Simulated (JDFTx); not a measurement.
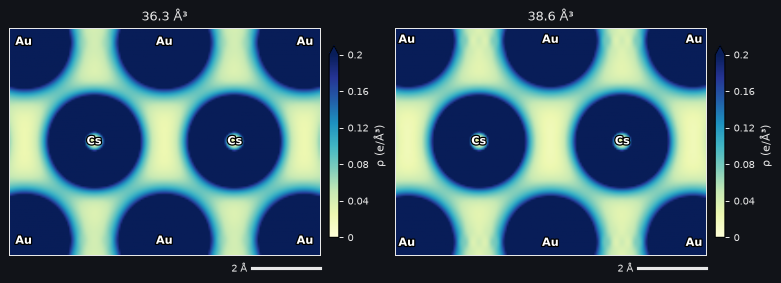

CsAu. The valence charge density (pseudo) of cells scaled evenly to different volumes (given per atom above each panel), on the (011) plane of each (indices in the axes of the cell below), at one length scale and on one colour scale.

Method: Kohn-Sham DFT of a periodic cell, PBEsol, PseudoDojo-SR-PBEsol-0.4.1-standard (JDFTx 1.7.0 (patched build)).

The density is the valence pseudo-density of a pseudopotential calculation; it isn't the true density close to the nuclei.

The largest cell:

```xyz
2
Lattice="4.2580 0.0000 0.0000 0.0000 4.2580 0.0000 0.0000 0.0000 4.2580" Properties=species:S:1:pos:R:3 pbc="T T T"
Au    0.0000    0.0000    0.0000
Cs    2.1290    2.1290    2.1290
```

| volume (Å³/atom) | Cs–Au contact in the plane (Å) | ρ at its midpoint (e/Å³) | pressure (GPa) | gap on the mesh (eV) | 
| --- | --- | --- | --- | --- |
| 36.28 | 3.612 | 0.084 | −0.1 | 0.81 | 
| 37.06 | 3.638 | ? | ? | ? | 
| 38.60 | 3.688 | 0.074 | −0.9 | 0.90 | 

> What values belong in the row with question marks?

Over the known rows ln ρ falls by 1.67 per Å of Cs–Au distance (the line through the two), which gives 0.080 e/Å³ at 3.638 Å; the calculation gives 0.081 e/Å³. For the pressure, a straight line in volume between the neighbouring rows gives −0.4 GPa; the calculation gives −0.4. For the gap on the mesh, a straight line in volume between the neighbouring rows gives 0.84 eV; the calculation gives 0.84.

Run times: 3 timed runs behind this (PBEsol equation of state; inputs of 2 atoms) needed 2.9 to 3 min of wall time each, on one thread of Arm Neoverse V2. Launch command: `jdftx -c 1 -i CsAu.in -o CsAu.out`. The hosts were shared, so the times are rough.
